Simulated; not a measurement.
# SbH4− (triplet): one geometry, many settings

Aim: run SbH4− (triplet) at one geometry under a spread of methods and options, and see what each costs and gives.

Computed with an electronic-structure code, Gaussian basis. Level: the settings change from run to run.

24 further runs of the same task are left out: 9 that didn't finish, 15 set aside as unsound or not needed.

### 1 The system

The geometry is a PBE0/def2-TZVPD stationary point (not a proven minimum). No spin-orbit coupling is included. Elements past krypton take def2 core potentials.

5 atoms, charge -1, spin multiplicity 3.

Atoms are counted from 1 here; the program's logs count them from 0.

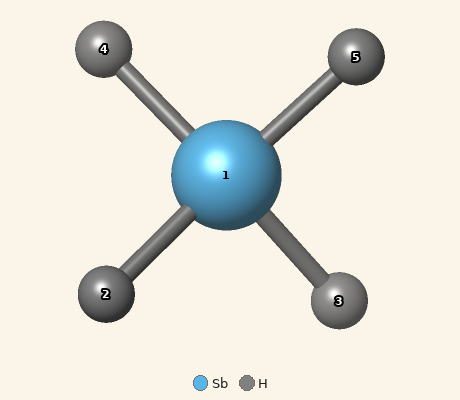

The geometry (antimony blue, hydrogen grey); atoms are numbered from 1 in the order of the file.

### 2 NEVPT2(6,4)/def2-SVP

Input file in.yaml:

```yaml
crystal:
  periodic: [false, false, false]
  atoms:
    - {symbol: Sb, position_ang: [0.000000, 0.000000, 0.000000]}
    - {symbol: H, position_ang: [0.355943, 1.293855, 1.306929]}
    - {symbol: H, position_ang: [-0.534985, -1.277587, 1.261103]}
    - {symbol: H, position_ang: [-0.346643, 1.280398, -1.322588]}
    - {symbol: H, position_ang: [0.525685, -1.296666, -1.245444]}
basis:
  gaussian: {orbitals: def2-SVP}
total_charge: -1
magnetization: {spin_polarized: false, initial_magnetization: 2}
correlation: {method: sc_nevpt2, electrons: outside_noble_gas, active_space: {window: {electrons: 6, orbitals: 4}}}
accuracy: high
```

Started as:

```
$ dft run in.yaml --threads 1 --pin off --events-out ev --progress --plain --max-ram 2393MiB
```

Output:

```text
Functional definition: HF
  name "HF"
  cite "Fock, Z. Phys. 61, 126 (1930) doi:10.1007/BF01340294"
  parent pbe
  exchange = exact_x
  correlation = 0
1107 factors; integrals over basis functions are off by at most 2.4e-9 eV
mean field evaluation 1: about -6567.8612 eV, gradient 1.2e1 eV
mean field evaluation 2: about -6567.9749 eV, gradient 1.2e1 eV
mean field evaluation 4: about -6568.6858 eV, gradient 1.1e0 eV
mean field evaluation 8: about -6568.7045 eV, gradient 1.6e-2 eV
mean field evaluation 16: about -6568.7045 eV, gradient 1.2e-8 eV
mean field -6568.70453971 eV, -241.3954394065 hartree, gradient 1.2e-8 eV, S^2 2.000000; 0 other end points of the search recorded, 0 dependent functions left out
reference -6568.70453971 eV, -241.3954394065 hartree; 15, 13 occupied and 31, 33 virtual orbitals, 1107 factors
state -6568.70463254 eV, -241.3954428178 hartree
state -6568.70463254 eV, -241.3954428178 hartree; corrected -6572.27354644 eV, -241.5265979847 hartree
WARN: 2 active orbitals are nearly empty or full. The corrections depend on them more than the energy does, and are more stable in an active space without them
Total energy: -6572.27354644 eV, -241.5265979847 hartree
```

Wall time 2.2 s (1 thread of Arm Neoverse V1, shared host).

From the report: 16 determinants; active occupations 2.00, 2.00, 1.00, 1.00. The report marks this result as in doubt.

### 3 BCCD on ROHF/def2-SVP

Changes to in.yaml since step 2:

```diff
@@ -12,3 +12,3 @@
 magnetization: {spin_polarized: false, initial_magnetization: 2}
-correlation: {method: sc_nevpt2, electrons: outside_noble_gas, active_space: {window: {electrons: 6, orbitals: 4}}}
+correlation: {method: bccd, electrons: valence}
 accuracy: high
```

Launched as before.

Output, cut to the lines that bear on the results:

```text
Functional definition: HF
  name "HF"
  cite "Fock, Z. Phys. 61, 126 (1930) doi:10.1007/BF01340294"
  parent pbe
[...]
1107 factors; integrals over basis functions are off by at most 2.4e-9 eV
[...]
mean field -6568.70453971 eV, -241.3954394065 hartree, gradient 1.2e-8 eV, S^2 2.000000; 0 other end points of the search recorded, 0 dependent functions left out
[...]
4 core orbitals not correlated: weight in the atoms' cores, before any rotation towards them, 1.000 or more for the frozen orbitals, at most 0.000 for the correlated occupied ones
reference -6568.70453971 eV, -241.3954394065 hartree; 11, 9 occupied and 31, 33 virtual orbitals, 1107 factors
second order -4.12684979 eV of doubles, -0.10784181 eV of singles
cycle   1  -4.84895358 eV  change   -6.1e-1 eV  update   7.3e-2
[...]
cycle  19  -5.10732235 eV  change    1.7e-9 eV  update   1.8e-9
Total energy: -6573.81186206 eV, -241.5831300410 hartree
```

It took 4.3 s on 1 thread of Arm Neoverse V1, shared host.

From the report: correlation -5.1073 eV; largest double amplitude 0.05.

### 4 BCCD(T) on ROHF/def2-mTZVP

Changes to in.yaml since step 3:

```diff
@@ -9,6 +9,6 @@
 basis:
-  gaussian: {orbitals: def2-SVP}
+  gaussian: {orbitals: def2-mTZVP}
 total_charge: -1
 magnetization: {spin_polarized: false, initial_magnetization: 2}
-correlation: {method: bccd, electrons: valence}
-accuracy: high
+correlation: {method: bccd_t, electrons: outside_noble_gas}
+output: {forces: true}
```

Launched as before.

Output, cut to the lines that bear on the results:

```text
Functional definition: HF
  name "HF"
  cite "Fock, Z. Phys. 61, 126 (1930) doi:10.1007/BF01340294"
  parent pbe
[...]
560 factors; integrals over basis functions are off by at most 2.0e-4 eV
[...]
mean field -6568.84882513 eV, -241.4007417977 hartree, gradient 1.7e-6 eV, S^2 2.000000; 0 other end points of the search recorded, 0 dependent functions left out
9 core orbitals not correlated: weight in the atoms' cores, before any rotation towards them, 1.000 or more for the frozen orbitals, at most 0.000 for the correlated occupied ones
reference -6568.84882513 eV, -241.4007417977 hartree; 6, 4 occupied and 33, 35 virtual orbitals, 560 factors
second order -2.98326006 eV of doubles, -0.09700481 eV of singles
cycle   1  -3.67748685 eV  change   -5.9e-1 eV  update   8.5e-2
[...]
cycle  12  -3.99761980 eV  change    1.7e-6 eV  update   1.5e-6
perturbative correction -0.14793994 eV, -0.0054366926 hartree
[...]
Total energy: -6572.99438487 eV, -241.5530883084 hartree
Atom 0 at     0.000000     0.000000     0.000000 Å, force     0.000000    -0.000000     0.000000 eV/Å
Atom 1 at     0.355943     1.293855     1.306929 Å, force     0.060862     0.358399     0.359270 eV/Å
Atom 2 at    -0.534985    -1.277587     1.261103 Å, force    -0.110440    -0.353894     0.351839 eV/Å
Atom 3 at    -0.346643     1.280398    -1.322588 Å, force    -0.058287     0.354432    -0.363606 eV/Å
Atom 4 at     0.525685    -1.296666    -1.245444 Å, force     0.107865    -0.358937    -0.347503 eV/Å
Dipole moment:    -0.000000    -0.000000    -0.000000 e Å
```

It took 4.4 s on 1 thread of Arm Neoverse V1, shared host.

From the report: correlation -4.1456 eV; largest double amplitude 0.04.

### 5 BCCD(T) on UHF/def2-mTZVP

Changes to in.yaml since step 4:

```diff
@@ -11,4 +11,3 @@
 total_charge: -1
-magnetization: {spin_polarized: false, initial_magnetization: 2}
-correlation: {method: bccd_t, electrons: outside_noble_gas}
-output: {forces: true}
+magnetization: {spin_polarized: true, initial_magnetization: 2}
+correlation: {method: bccd_t, electrons: valence, diis_vectors: 4}
```

The command is unchanged.

Output, cut to the lines that bear on the results:

```text
Functional definition: HF
  name "HF"
  cite "Fock, Z. Phys. 61, 126 (1930) doi:10.1007/BF01340294"
  parent pbe
[...]
560 factors; integrals over basis functions are off by at most 2.0e-4 eV
[...]
mean field -6569.06108167 eV, -241.4085420817 hartree, gradient 2.0e-6 eV, S^2 2.041681; 1 other end points of the search recorded, 0 dependent functions left out
determinant -6569.06108167 eV, -241.4085420817 hartree, with singles and doubles -6574.29094718 eV, -241.6007360943 hartree
determinant -6565.79712231 eV, -241.2885937877 hartree, with singles and doubles -6571.44950147 eV, -241.4963148905 hartree
4 core orbitals not correlated: weight in the atoms' cores, before any rotation towards them, 1.000 or more for the frozen orbitals, at most 0.000 for the correlated occupied ones
reference -6569.06108167 eV, -241.4085420817 hartree; 11, 9 occupied and 33, 35 virtual orbitals, 560 factors
second order -4.33267087 eV of doubles, -0.00000000 eV of singles
cycle   1  -5.19790972 eV  change   -1.2e-1 eV  update   2.3e-2
[...]
cycle   9  -5.21148262 eV  change   -1.4e-6 eV  update   1.5e-5
perturbative correction -0.19645629 eV, -0.0072196354 hartree
Total energy: -6574.46902057 eV, -241.6072801708 hartree
```

It took 3.4 s on 1 thread of Arm Neoverse V1, shared host.

From the report: ⟨S²⟩ of the determinant 2.042 (pure triplet: 2.00); correlation -5.4079 eV; largest double amplitude 0.04.

### 6 CCSDT on ROHF/def2-SVP

Changes to in.yaml since step 5:

```diff
@@ -9,5 +9,6 @@
 basis:
-  gaussian: {orbitals: def2-mTZVP}
+  gaussian: {orbitals: def2-SVP}
 total_charge: -1
-magnetization: {spin_polarized: true, initial_magnetization: 2}
-correlation: {method: bccd_t, electrons: valence, diis_vectors: 4}
+magnetization: {spin_polarized: false, initial_magnetization: 2}
+correlation: {method: ccsdt, electrons: outside_noble_gas}
+accuracy: high
```

The command is unchanged.

Output, cut to the lines that bear on the results:

```text
Functional definition: HF
  name "HF"
  cite "Fock, Z. Phys. 61, 126 (1930) doi:10.1007/BF01340294"
  parent pbe
[...]
1107 factors; integrals over basis functions are off by at most 2.4e-9 eV
[...]
mean field -6568.70453971 eV, -241.3954394065 hartree, gradient 1.2e-8 eV, S^2 2.000000; 0 other end points of the search recorded, 0 dependent functions left out
[...]
9 core orbitals not correlated: weight in the atoms' cores, before any rotation towards them, 1.000 or more for the frozen orbitals, at most 0.000 for the correlated occupied ones
reference -6568.70453971 eV, -241.3954394065 hartree; 6, 4 occupied and 31, 33 virtual orbitals, 1107 factors
second order -3.51087922 eV of doubles, -0.10369430 eV of singles
cycle   1  -4.22927592 eV  change   -6.1e-1 eV  update   7.6e-2
[...]
cycle  22  -4.65174562 eV  change  -4.9e-10 eV  update   1.0e-9
Total energy: -6573.35628533 eV, -241.5663879051 hartree
```

Run time: 12 s. Hardware: 1 thread of Arm Neoverse V1, shared host.

From the report: correlation -4.6517 eV; T1 0.030; largest double amplitude 0.06.

### 7 CCSD(T) on UHF/def2-SVP

Changes to in.yaml since step 6:

```diff
@@ -11,4 +11,5 @@
 total_charge: -1
-magnetization: {spin_polarized: false, initial_magnetization: 2}
-correlation: {method: ccsdt, electrons: outside_noble_gas}
-accuracy: high
+magnetization: {spin_polarized: true, initial_magnetization: 2}
+hamiltonian: {pseudopotentials: {relativity: scalar}}
+correlation: {method: ccsd_t, electrons: all}
+output: {forces: true}
```

Same command.

Output, cut to the lines that bear on the results:

```text
Functional definition: HF
  name "HF"
  cite "Fock, Z. Phys. 61, 126 (1930) doi:10.1007/BF01340294"
  parent pbe
[...]
538 factors; integrals over basis functions are off by at most 6.0e-4 eV
[...]
mean field -6568.93039248 eV, -241.4037393426 hartree, gradient 1.7e-6 eV, S^2 2.041149; 1 other end points of the search recorded, 0 dependent functions left out
determinant -6568.93039248 eV, -241.4037393426 hartree, with singles and doubles -6574.22295563 eV, -241.5982374509 hartree
determinant -6565.51344298 eV, -241.2781687647 hartree, with singles and doubles -6571.09060496 eV, -241.4831256870 hartree
reference -6568.93039248 eV, -241.4037393426 hartree; 15, 13 occupied and 31, 33 virtual orbitals, 538 factors
second order -4.41681874 eV of doubles, -0.00000000 eV of singles
cycle   1  -5.29248543 eV  change    7.8e-5 eV  update   9.4e-4
[...]
cycle   8  -5.29263515 eV  change    9.0e-7 eV  update   6.6e-7
perturbative correction -0.14536644 eV, -0.0053421181 hartree
[...]
Total energy: -6574.36839406 eV, -241.6035822148 hartree
Relativity: scalar
Atom 0 at     0.000000     0.000000     0.000000 Å, force    -0.000000     0.000000     0.000000 eV/Å
Atom 1 at     0.355943     1.293855     1.306929 Å, force    -0.036555     0.201729     0.197058 eV/Å
Atom 2 at    -0.534985    -1.277587     1.261103 Å, force     0.008681    -0.199197     0.202751 eV/Å
Atom 3 at    -0.346643     1.280398    -1.322588 Å, force     0.038003     0.199048    -0.199496 eV/Å
Atom 4 at     0.525685    -1.296666    -1.245444 Å, force    -0.010128    -0.201580    -0.200313 eV/Å
Dipole moment:    -0.000000    -0.000000    -0.000000 e Å
```

It took 21 s on 1 thread of Arm Neoverse V1, shared host; peak memory 0.26 GiB.

From the report: ⟨S²⟩ of the determinant 2.041 (pure triplet: 2.00); correlation -5.4380 eV; T1 0.013; largest double amplitude 0.05.

### 8 CISD/def2-TZVP

Input file in.yaml:

```yaml
crystal:
  periodic: [false, false, false]
  atoms:
    - {symbol: Sb, position_ang: [0.000000, 0.000000, 0.000000]}
    - {symbol: H, position_ang: [0.355943, 1.293855, 1.306929]}
    - {symbol: H, position_ang: [-0.534985, -1.277587, 1.261103]}
    - {symbol: H, position_ang: [-0.346643, 1.280398, -1.322588]}
    - {symbol: H, position_ang: [0.525685, -1.296666, -1.245444]}
basis:
  gaussian: {orbitals: def2-TZVP}
total_charge: -1
magnetization: {spin_polarized: false, initial_magnetization: 2}
correlation: {active_space: {ras: {orbitals: [4, 2, 59], electrons: 10, max_holes: 2, max_particles: 2}, fixed_orbitals: true}}
scf: {lower_state_search: full}
```

Launched as before.

Output:

```text
Functional definition: HF
  name "HF"
  cite "Fock, Z. Phys. 61, 126 (1930) doi:10.1007/BF01340294"
  parent pbe
  exchange = exact_x
  correlation = 0
659 factors; integrals over basis functions are off by at most 1.0e-3 eV
mean field evaluation 1: about -6568.2019 eV, gradient 1.4e1 eV
mean field evaluation 2: about -6568.2104 eV, gradient 1.4e1 eV
mean field evaluation 4: about -6569.1674 eV, gradient 1.4e0 eV
mean field evaluation 8: about -6569.2026 eV, gradient 4.5e-2 eV
mean field evaluation 16: about -6538.4079 eV, gradient 2.4e1 eV
mean field evaluation 32: about -6551.7488 eV, gradient 3.8e1 eV
mean field evaluation 64: about -6569.2026 eV, gradient 1.8e-3 eV
mean field -6569.20260867 eV, -241.4137431032 hartree, gradient 2.9e-6 eV, S^2 2.000000; 5 other end points of the search recorded, 0 dependent functions left out
reference -6569.20260867 eV, -241.4137431032 hartree; 15, 13 occupied and 59, 61 virtual orbitals, 659 factors
state -6574.09878543 eV, -241.5936742802 hartree
Total energy: -6574.09878543 eV, -241.5936742802 hartree
```

It took 5.5 s on 1 thread of Arm Neoverse V1, shared host.

From the report: 128,951 determinants.

### 9 BCCD on ROHF/def2-SVP

Changes to in.yaml since step 8:

```diff
@@ -9,6 +9,7 @@
 basis:
-  gaussian: {orbitals: def2-TZVP}
+  gaussian: {orbitals: def2-SVP}
 total_charge: -1
 magnetization: {spin_polarized: false, initial_magnetization: 2}
-correlation: {active_space: {ras: {orbitals: [4, 2, 59], electrons: 10, max_holes: 2, max_particles: 2}, fixed_orbitals: true}}
-scf: {lower_state_search: full}
+correlation: {method: bccd, electrons: outside_noble_gas}
+accuracy: high
+scf: {lower_state_search: light}
```

The command is unchanged.

Output, cut to the lines that bear on the results:

```text
Functional definition: HF
  name "HF"
  cite "Fock, Z. Phys. 61, 126 (1930) doi:10.1007/BF01340294"
  parent pbe
[...]
1107 factors; integrals over basis functions are off by at most 2.4e-9 eV
[...]
mean field -6568.70453971 eV, -241.3954394065 hartree, gradient 1.2e-8 eV, S^2 2.000000; 0 other end points of the search recorded, 0 dependent functions left out
[...]
9 core orbitals not correlated: weight in the atoms' cores, before any rotation towards them, 1.000 or more for the frozen orbitals, at most 0.000 for the correlated occupied ones
reference -6568.70453971 eV, -241.3954394065 hartree; 6, 4 occupied and 31, 33 virtual orbitals, 1107 factors
second order -3.51087922 eV of doubles, -0.10369430 eV of singles
cycle   1  -4.25575357 eV  change   -6.4e-1 eV  update   7.1e-2
[...]
cycle  20  -4.50538312 eV  change   3.3e-10 eV  update  4.9e-10
Total energy: -6573.20992283 eV, -241.5610091822 hartree
```

Wall time 2.6 s (1 thread of Arm Neoverse V1, shared host).

From the report: correlation -4.5054 eV; largest double amplitude 0.05.

### 10 HF/def2-SVP

Changes to in.yaml since step 9:

```diff
@@ -11,5 +11,4 @@
 total_charge: -1
-magnetization: {spin_polarized: false, initial_magnetization: 2}
-correlation: {method: bccd, electrons: outside_noble_gas}
-accuracy: high
-scf: {lower_state_search: light}
+magnetization: {spin_polarized: true, initial_magnetization: 2}
+hamiltonian: {xc: hf}
+output: {forces: true, orbitals: {seedname: orbitals}}
```

Launched as before.

Output, cut to the lines that bear on the results:

```text
Functional definition: HF
  name "HF"
  cite "Fock, Z. Phys. 61, 126 (1930) doi:10.1007/BF01340294"
  parent pbe
[...]
538 factors; integrals over basis functions are off by at most 6.0e-4 eV
[...]
mean field -6568.92999560 eV, -241.4037247576 hartree, gradient 2.2e-5 eV, S^2 2.041142; 0 other end points of the search recorded, 0 dependent functions left out
[...]
reference -6568.92999560 eV, -241.4037247576 hartree; 15, 13 occupied and 31, 33 virtual orbitals, 538 factors
Total energy: -6568.92999560 eV, -241.4037247576 hartree
Atom 0 at     0.000000     0.000000     0.000000 Å, force     0.000000    -0.000000     0.000000 eV/Å
Atom 1 at     0.355943     1.293855     1.306929 Å, force    -0.054678     0.225579     0.219348 eV/Å
Atom 2 at    -0.534985    -1.277587     1.261103 Å, force     0.023515    -0.222747     0.227640 eV/Å
Atom 3 at    -0.346643     1.280398    -1.322588 Å, force     0.056297     0.222493    -0.222074 eV/Å
Atom 4 at     0.525685    -1.296666    -1.245444 Å, force    -0.025133    -0.225324    -0.224914 eV/Å
Dipole moment:     0.000000    -0.000000     0.000000 e Å
```

Run time: 0.63 s. Hardware: 1 thread of Arm Neoverse V1, shared host.

From the report: ⟨S²⟩ of the determinant 2.041 (pure triplet: 2.00).

### 11 All runs side by side

 † marks a result that the program doubts.

```
                                   level         correlated  functions  energy (eV)    time
                  NEVPT2(6,4)/def2-SVP †  outside noble gas         46   -6572.2735   2.2 s
                   BCCD on ROHF/def2-SVP            valence         46   -6573.8119   4.3 s
              BCCD(T) on ROHF/def2-mTZVP  outside noble gas         48   -6572.9944   4.4 s
               BCCD(T) on UHF/def2-mTZVP            valence         48   -6574.4690   3.4 s
                  CCSDT on ROHF/def2-SVP  outside noble gas         46   -6573.3563    12 s
CCSD(T) on UHF/def2-SVP (relativity set)                all         46   -6574.3684    21 s
                          CISD/def2-TZVP  outside noble gas         74   -6574.0988   5.5 s
                   BCCD on ROHF/def2-SVP  outside noble gas         46   -6573.2099   2.6 s
                             HF/def2-SVP                            46   -6568.9300  0.63 s
```

### 12 Outcome

| quantity | value |
| --- | --- |
| runs | 9 |
| quickest | HF/def2-SVP, 0.63 s |
| slowest | CCSD(T) on UHF/def2-SVP (relativity set), 21 s |

In words: Total energies in different bases, with other cores or another treatment of relativity can't be set against each other. CCSD(T) on UHF/def2-SVP (relativity set) took 33 times as long as HF/def2-SVP; the jobs differ in more than the method.
